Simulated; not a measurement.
# Electron bands of ZnBr₂

A single layer of ZnBr₂ with a hexagonal cell, 3.0 Å from its lowest to its highest nuclei; a = 3.798 Å in the plane. The plot shows bands taken from a PBE calculation by the program (a plane-wave cutoff of 420 eV and 7 × 7 × 1 k-points). Zero is the top of the valence band.

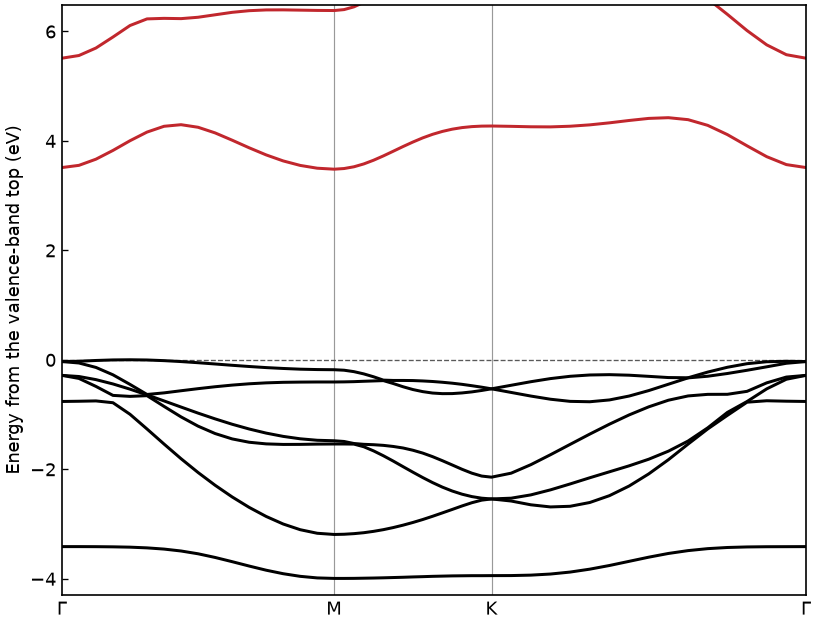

Along this path the valence-band top lies between Γ and M (about 25 % of the way from Γ) and the conduction-band bottom at M. That makes an indirect gap of 3.48 eV. Vertical transitions start at 3.54 eV, at Γ. The top valence bands (5 of them) reach down to −3.2 eV. A gap of 0.2 eV parts them from the next set. Gaps from PBE tend to fall short of measured ones, often by a third or more. The run leaves out spin–orbit coupling, which splits some of these bands by up to a few tenths of an eV.

| point | highest filled (eV) | lowest empty (eV) | difference (eV) |
| --- | --- | --- | --- |
| Γ | −0.03 | 3.51 | 3.54 |
| M | −0.18 | 3.48 | 3.66 |
| K | −0.53 | 4.27 | 4.80 |

Run time: 1.8 s on 4 threads of Arm Neoverse V1, shared host (SCF and bands, PBE, ZnBr2, 3 atoms, k-mesh 7×7×1, cutoff 420 eV).
